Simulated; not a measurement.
## Geometry relaxation of WHS₂ (part 1 of 3)

WHS₂ (slab, 4 atoms in the cell), computed with DFT PBE+D3(BJ), scalar-relativistic, plane waves, PAW, PAW set soft_1, spin-polarised.

The structure derives from an entry of the Crystallography Open Database. The input holds or restrains some coordinates. Forces given for the steps count only the free coordinates. Figures and captions count atoms from 1; the log counts them from 0 in places.

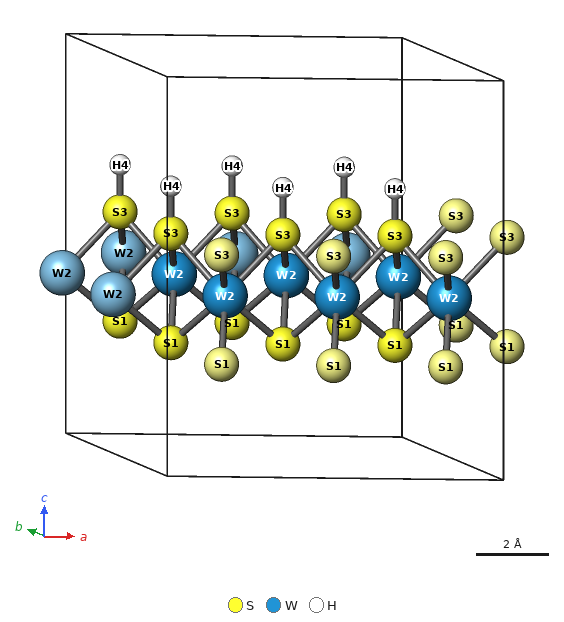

**Figure 1.** The input geometry (ball-and-stick view of the 3 × 2 repeat of the cell, with the vacuum cut short, seen slightly off an axis; neighbours outside the cell are drawn fainter; atoms are numbered from 1 in the order of the input). An atom can appear more than once, as a periodic image. Near neighbours in the periodic cell (some may lie outside the picture): S has 3 W at 2.41 Å; W has 6 S at 2.41 Å; S has 1 H at 1.36 Å and 3 W at 2.41 Å; H has 1 S at 1.36 Å.

Input:
```yaml
crystal:
  lattice:
    - [3.1595457497, 0.0, 0.0]
    - [-1.5797728749, 2.7362468836, 0.0]
    - [0.0, 0.0, 18.652128786]
  atoms:
    - { symbol: S, position: [0.3333333333, 0.6666666667, 0.2144527333] }
    - { symbol: W, position: [0.6666666667, 0.3333333333, 0.2989505582] }
    - { symbol: S, position: [0.3333333333, 0.6666666667, 0.3834483918] }
    - { symbol: H, position: [0.3333333333, 0.6666666667, 0.4563623211], spin: 1.0 }
basis:
  ecutwfc: 420
kpoints:
  mp_grid: { grid: [9, 9, 1] }
hamiltonian:
  xc: pbe
  pseudopotentials: { kind: paw, paw: { folder: soft_1 } }
  dispersion: d3bj
scf:
  occupations: { method: gaussian, width: 0.05 }
output:
  forces: true
  eigenvalues: true
  populations: true
magnetization:
  spin_polarized: true
relax:
  adjacent_minimum: "off"
  f_tol: 0.025
  max_steps: 16
  constraints: [{ sites: [0, 1, 2] }, { sites: [3], fix: xy }]
efield:
  axis: 3
  dipole_correction: true
  ramp_width: 0.04
```

Run on 1 thread of Arm Neoverse V1, 24 GiB of memory available, shared host.

Command:
```bash
dft run input.yaml --threads 1 --pin off --max-ram 3072MiB --backend cpu --events-out ev --progress --plain --runs-dir out
```

Log:
```
Engine: dft, aarch64-unknown-linux-gnu
Pseudopotentials: kind: paw
Pseudopotential: S, paw, valence charge 6, recommended cutoff 420 eV (normal), [file]
Pseudopotential: W, paw, valence charge 14, recommended cutoff 420 eV (normal), [file]
Pseudopotential: H, paw, valence charge 1, recommended cutoff 420 eV (normal), [file]
Functional definition: PBE
  parameter kappa = 0.804
  parameter beta = 0.06672455060314922
  exchange = pbe_x(kappa = kappa, mu = beta*pi^2/3)
  correlation = pbe_c(beta = beta)
Crystal: 4 atoms, lattice volume = 161.253 Å³
Basis set: ecut = 420 eV, 3135 PW (Γ), exchange–correlation on 48×48×250 points (8 copies of the dense FFT grid, shifted against one another)
Bands: 18, of which v1, the nominal top of the filled ones, is band 14 counted from 1 (13 counted from 0)
Symmetry: 6 space group operations
k-points: 12 of 81 (time reversal used)
Non-local potential: S, projectors of the file, l = 0: 2, l = 1: 2, l = 2: 1
Non-local potential: W, projectors of the file, l = 0: 3, l = 1: 2, l = 2: 2, l = 3: 1
Non-local potential: H, projectors of the file, l = 0: 2, l = 1: 1
PAW form: soft (Blöchl's): semilocal exchange-correlation on the pseudo side does not see the compensation charge
PAW one-centre angular grid: S, 110 points (default); XC on 64 Gauss nodes
PAW one-centre angular grid: W, 590 points (default); XC on 64 Gauss nodes
PAW one-centre angular grid: H, 110 points (default); XC on 64 Gauss nodes
Initial density: superposition of atomic densities (neutral atoms: chi_scale 0, normalization atom)
Starting moments: Σ|m| = 1 μB on 1 of 4 sites
Initial wavefunctions: pseudopotential atomic-orbital guess
Functional: x = pbe(κ = 0.804, μ = 0.2195149727645171), c = pbe(β = 0.06672455060314922)
SCF iter   1: F=—  HF=-12207.264328 eV  |F-HF|=—  |Δ(HF+E_count)|=         —  Δρ=2.06e-2 (↑1.74e-2 ↓2.06e-2)  dr2=2.65e0  dr2_m=2.13e-1  M=0.476 μB ∫|m|=0.549 μB  β_m=0.30  ethr=3.10e-3  p=-0.000 e·Å  D=-1.61e-6 V/Å  ΔV_dip=0.00 eV  dr2_dipole=4.59e-1  V_vac-E_F(+/−)=4.99/4.99 eV  ⟨swp⟩=11.3  Hψ=3507  notcnv=0
efield: sawtooth ramp at fractional position 0.8154 (placed from the atoms, in the widest stretch of the axis that holds none; the zero of the levels goes with the place), width 0.0400; the density the first Hamiltonian is built on has a dipole p = -0.000 e·Å; the dipole correction subtracts the counter field D = -1.61e-6 V/Å, which shifts the + side's vacuum level by +0.00 eV against the − side's; the planar-averaged density in the ramp window peaks in size at 8.2e-7 e/Å³
preconditioner: auto → LDOS  [metal: Δε(μ)=0.050 eV  Ē_g=9.529 eV  σ=0.050 eV  W_gap=0.50  n_scr=12 (ndim 8)  ℏωp=12.7 eV  f_vac=0.598  D(μ)=2.15/eV (n_scr^D=8)]
spin=Collinear: LDOS preconditioning applied to the charge; magnetization (m = ρ↑ − ρ↓) channel mixes plain (no charge-response kernel on spin).
SCF iter   2: F=—  HF=-12207.224105 eV  |F-HF|=—  |Δ(HF+E_count)|=   4.02e-2  Δρ=1.57e-2 (↑1.22e-2 ↓1.57e-2)  dr2=1.32e0  dr2_m=1.40e-1  M=0.404 μB ∫|m|=0.459 μB  β_m=0.30  ethr=3.10e-3  p=0.014 e·Å  D=1.53e-2 V/Å  ΔV_dip=-0.29 eV  dr2_dipole=2.82e-1  V_vac-E_F(+/−)=4.54/4.83 eV  ⟨swp⟩=2.2  Hψ=814  notcnv=0  defer=10  κ⁻¹=1.0e0(r=1)
preconditioner: auto → none  [insulator: Δε(μ)=0.055 eV  Ē_g=9.398 eV  σ=0.050 eV  W_gap=0.56  n_scr=12 (ndim 8)  ℏωp=12.7 eV  f_vac=0.598  D(μ)=2.70/eV (n_scr^D=10)  ε∞_Penn≈2.8]
SCF iter   3: F=—  HF=-12207.238301 eV  |F-HF|=—  |Δ(HF+E_count)|=   1.42e-2  Δρ=1.03e-2 (↑7.81e-3 ↓1.03e-2)  dr2=1.07e0  dr2_m=8.45e-2  M=0.343 μB ∫|m|=0.386 μB  β_m=0.30  ethr=3.10e-3  p=0.135 e·Å  D=1.51e-1 V/Å  ΔV_dip=-2.82 eV  dr2_dipole=3.77e-1  V_vac-E_F(+/−)=2.62/5.43 eV  ⟨swp⟩=4.1  Hψ=1027  notcnv=0  defer=9  κ⁻¹=1.9e-2(r=2)
SCF iter   4: F=—  HF=-12207.212288 eV  |F-HF|=—  |Δ(HF+E_count)|=   2.60e-2  Δρ=7.67e-3 (↑5.62e-3 ↓7.67e-3)  dr2=5.33e-2  dr2_m=5.32e-2  M=0.264 μB ∫|m|=0.311 μB  β_m=0.30  ethr=3.10e-3  p=0.068 e·Å  D=7.60e-2 V/Å  ΔV_dip=-1.42 eV  dr2_dipole=5.61e-3  V_vac-E_F(+/−)=3.23/4.65 eV  ⟨swp⟩=2.8  Hψ=777  notcnv=0  defer=10  κ⁻¹=1.4e-3(r=3)
SCF iter   5: F=—  HF=-12207.256365 eV  |F-HF|=—  |Δ(HF+E_count)|=   4.41e-2  Δρ=5.24e-3 (↑4.44e-3 ↓5.24e-3)  dr2=2.24e-2  dr2_m=3.24e-2  M=0.249 μB ∫|m|=0.287 μB  β_m=0.30  ethr=1.97e-4  p=0.082 e·Å  D=9.21e-2 V/Å  ΔV_dip=-1.72 eV  dr2_dipole=2.31e-4  V_vac-E_F(+/−)=3.02/4.73 eV  ⟨swp⟩=3.2  Hψ=809  notcnv=0  defer=11  κ⁻¹=1.2e-3(r=4)
SCF iter   6: F=—  HF=-12207.279723 eV  |F-HF|=—  |Δ(HF+E_count)|=   2.34e-2  Δρ=4.03e-3 (↑3.53e-3 ↓4.03e-3)  dr2=3.26e-3  dr2_m=2.05e-2  M=0.211 μB ∫|m|=0.246 μB  β_m=0.30  ethr=8.29e-5  p=0.080 e·Å  D=8.96e-2 V/Å  ΔV_dip=-1.67 eV  dr2_dipole=3.68e-4  V_vac-E_F(+/−)=2.92/4.60 eV  ⟨swp⟩=2.0  Hψ=672  notcnv=0  defer=11  κ⁻¹=7.6e-5(r=5)
SCF iter   7: F=—  HF=-12207.295100 eV  |F-HF|=—  |Δ(HF+E_count)|=   1.54e-2  Δρ=3.18e-3 (↑2.88e-3 ↓3.18e-3)  dr2=1.28e-3  dr2_m=1.32e-2  M=0.180 μB ∫|m|=0.211 μB  β_m=0.30  ethr=1.21e-5  p=0.076 e·Å  D=8.55e-2 V/Å  ΔV_dip=-1.59 eV  dr2_dipole=1.42e-4  V_vac-E_F(+/−)=2.98/4.57 eV  ⟨swp⟩=2.1  Hψ=669  notcnv=0  defer=10  κ⁻¹=3.9e-5(r=6)
SCF iter   8: F=—  HF=-12207.305736 eV  |F-HF|=—  |Δ(HF+E_count)|=   1.06e-2  Δρ=2.49e-3 (↑2.49e-3 ↓2.35e-3)  dr2=2.53e-4  dr2_m=8.63e-3  M=0.153 μB ∫|m|=0.181 μB  β_m=0.62  ethr=4.73e-6  p=0.069 e·Å  D=7.76e-2 V/Å  ΔV_dip=-1.45 eV  dr2_dipole=4.39e-5  V_vac-E_F(+/−)=3.06/4.51 eV  ⟨swp⟩=2.7  Hψ=793  notcnv=0  defer=10
Mixer restart at iter 8: flushing history
spin-set hold released at iteration 8 (site moments contracting): the magnetisation degrees of freedom join the quasi-Newton model from the next iteration; the mixer history was flushed
SCF iter   9: F=—  HF=-12207.317696 eV  |F-HF|=—  |Δ(HF+E_count)|=   1.20e-2  Δρ=1.46e-3 (↑1.40e-3 ↓1.46e-3)  dr2=8.03e-4  dr2_m=2.99e-3  M=0.117 μB ∫|m|=0.137 μB  β_m=0.71  ethr=9.37e-7  p=0.072 e·Å  D=8.06e-2 V/Å  ΔV_dip=-1.50 eV  dr2_dipole=3.24e-4  V_vac-E_F(+/−)=3.03/4.53 eV  ⟨swp⟩=3.2  Hψ=915  notcnv=0  defer=10  κ⁻¹=1.0e0(r=1)
density mixer auto → broyden: gapped, with few screened modes (density of states about μ 0.90 of a free-electron gas's, 12 screened modes)
SCF iter  10: F=—  HF=-12207.323803 eV  |F-HF|=—  |Δ(HF+E_count)|=   6.11e-3  Δρ=8.28e-4 (↑8.28e-4 ↓5.99e-4)  dr2=1.10e-2  dr2_m=6.04e-4  M=0.098 μB ∫|m|=0.110 μB  β_m=1.20  ethr=9.37e-7  p=0.063 e·Å  D=7.09e-2 V/Å  ΔV_dip=-1.32 eV  dr2_dipole=4.26e-3  V_vac-E_F(+/−)=3.11/4.43 eV  ⟨swp⟩=3.3  Hψ=1036  notcnv=0  defer=8  κ⁻¹=8.4e-2(r=2)
SCF iter  11: F=—  HF=-12207.324301 eV  |F-HF|=—  |Δ(HF+E_count)|=   4.99e-4  Δρ=1.83e-4 (↑1.59e-4 ↓1.83e-4)  dr2=6.09e-5  dr2_m=3.95e-5  M=0.057 μB ∫|m|=0.062 μB  β_m=1.20  ethr=9.37e-7  p=0.069 e·Å  D=7.79e-2 V/Å  ΔV_dip=-1.45 eV  dr2_dipole=3.60e-8  V_vac-E_F(+/−)=3.04/4.50 eV  ⟨swp⟩=3.3  Hψ=1005  notcnv=0  defer=8  κ⁻¹=4.6e-3(r=3)
SCF iter  12: F=—  HF=-12207.324533 eV  |F-HF|=—  |Δ(HF+E_count)|=   2.32e-4  Δρ=1.32e-4 (↑1.32e-4 ↓1.02e-4)  dr2=3.18e-5  dr2_m=1.82e-5  M=0.043 μB ∫|m|=0.046 μB  β_m=1.20  ethr=2.26e-7  p=0.069 e·Å  D=7.77e-2 V/Å  ΔV_dip=-1.45 eV  dr2_dipole=4.09e-7  V_vac-E_F(+/−)=3.04/4.49 eV  ⟨swp⟩=2.3  Hψ=786  notcnv=0  defer=7  κ⁻¹=1.9e-3(r=4)
SCF iter  13: F=—  HF=-12207.324660 eV  |F-HF|=—  |Δ(HF+E_count)|=   1.26e-4  Δρ=8.02e-5 (↑7.98e-5 ↓8.02e-5)  dr2=9.84e-7  dr2_m=9.07e-6  M=0.031 μB ∫|m|=0.034 μB  β_m=1.14  ethr=5.79e-8  p=0.069 e·Å  D=7.78e-2 V/Å  ΔV_dip=-1.45 eV  dr2_dipole=1.60e-7  V_vac-E_F(+/−)=3.04/4.49 eV  ⟨swp⟩=8.2  Hψ=2519  notcnv=0  κ⁻¹=5.5e-5(r=5)
SCF iter  14: F=—  HF=-12207.324810 eV  |F-HF|=—  |Δ(HF+E_count)|=   1.50e-4  Δρ=1.85e-5 (↑1.67e-5 ↓1.85e-5)  dr2=5.49e-8  dr2_m=4.47e-7  M=0.008 μB ∫|m|=0.009 μB  β_m=1.20  ethr=3.65e-9  p=0.069 e·Å  D=7.76e-2 V/Å  ΔV_dip=-1.45 eV  dr2_dipole=1.33e-12  V_vac-E_F(+/−)=3.04/4.49 eV  ⟨swp⟩=8.3  Hψ=2238  notcnv=0  κ⁻¹=1.1e-5(r=6)
SCF iter  15: F=—  HF=-12207.324821 eV  |F-HF|=—  |Δ(HF+E_count)|=   1.07e-5  Δρ=4.09e-6 (↑3.82e-6 ↓4.09e-6)  dr2=2.42e-8  dr2_m=1.16e-8  M=0.002 μB ∫|m|=0.002 μB  β_m=1.20  ethr=2.03e-10  p=0.069 e·Å  D=7.76e-2 V/Å  ΔV_dip=-1.45 eV  dr2_dipole=4.32e-10  V_vac-E_F(+/−)=3.04/4.49 eV  ⟨swp⟩=6.0  Hψ=1875  notcnv=0  κ⁻¹=1.1e-6(r=7)
SCF iter  16: F=—  HF=-12207.324823 eV  |F-HF|=—  |Δ(HF+E_count)|=   1.78e-6  Δρ=2.50e-6 (↑2.50e-6 ↓2.50e-6)  dr2=7.62e-9  dr2_m=4.73e-9  M=0.001 μB ∫|m|=0.001 μB  β_m=1.20  ethr=8.95e-11  p=0.069 e·Å  D=7.76e-2 V/Å  ΔV_dip=-1.45 eV  dr2_dipole=5.90e-11  V_vac-E_F(+/−)=3.04/4.49 eV  ⟨swp⟩=3.4  Hψ=1120  notcnv=0  κ⁻¹=1.1e-7(r=8)
SCF iter  17: F=-12207.324823 eV  HF=-12207.324823 eV  |F-HF|=1.23e-7  |Δ(HF+E_count)|=   8.14e-7  Δρ=9.21e-7 (↑9.21e-7 ↓8.52e-7)  dr2=1.82e-9  dr2_m=1.31e-10  M=0.000 μB ∫|m|=0.000 μB  ethr=2.82e-11  p=0.069 e·Å  D=7.76e-2 V/Å  ΔV_dip=-1.45 eV  dr2_dipole=2.16e-14  V_vac-E_F(+/−)=3.04/4.49 eV  ⟨swp⟩=4.0  Hψ=1438  notcnv=0
WARN: the starting moments were not kept: the SCF closed with an absolute magnetisation of 2.7e-4 μB, where they sum to 1 μB in size (1 site). That is at most 0.1 of that sum. Measured as dr2_m measures the in/out step, that magnetisation stands 9.5e-9 eV from none, at or under the dr2_threshold of 1.6e-5 eV: it is no larger than a step whose dr2_m would equal this threshold. The system may hold no moment; this SCF shows only that its start led to no more than that. To try another start: raise the starting moments (crystal.atoms[].spin, magnetization.per_species, magnetization.initial_magnetization, or on a non-collinear deck that types none of these the spinor_matrix: blocks that start its atoms; where the total moment is fixed, keep their sum and leave initial_magnetization as it is; typed ones take the place of any that the run laid by itself, positive ones on a crystal's lanthanoids without a Hubbard term where scf.initial_density.shell_occupations: [] is typed) or, if the notice of its spin-set hold's release reads "site moments contracting" or "site moments show no strong build", lengthen the hold (scf.mixing.spin_hold: { on: { confirm: 4 } }). Each may lead to a state that holds a moment. A second SCF, from the converged charge density, with the starting moments and any scf.initial_density.shell_occupations laid on it anew, would have followed, and was not run: the deck does not ask for one (magnetization.retry_lost_moments is false, the default). To let it run, set magnetization.retry_lost_moments: true and run the deck again, where that key's refused combinations let it; where memory then withholds it, that run's warning says so.
SCF 1 converged in 17 iterations: F = -12207.324823 eV  dr2 = 1.82e-9
  greatest PAW one-centre occupation: 0.999 electrons in one spin orbital (limit 2), on the W atom at site 1 (counted from 0), in its partial waves of l = 0
relax step   1: F+E_penalty+E_count = -12207.32482345 eV  Δ(F+E_penalty+E_count) = +0.000e0 eV  max|allowed force component| = 1.330e0 eV/Å  Δτ_max = 0.0000 Å  (17 SCF iters, dr2 threshold 1.56e-5 eV, accepted)
Initial density: handed on by an earlier stage of this run
Starting moments: Σ|m| = 1 μB on 1 of 4 sites; this step starts from the density that it was given
Initial wavefunctions: those handed on with the density
iter 1 solved again at ethr=1.77e-5 eV; its pass at ethr=3.10e-3 eV (dr2=4.79e-3 eV) is discarded
```
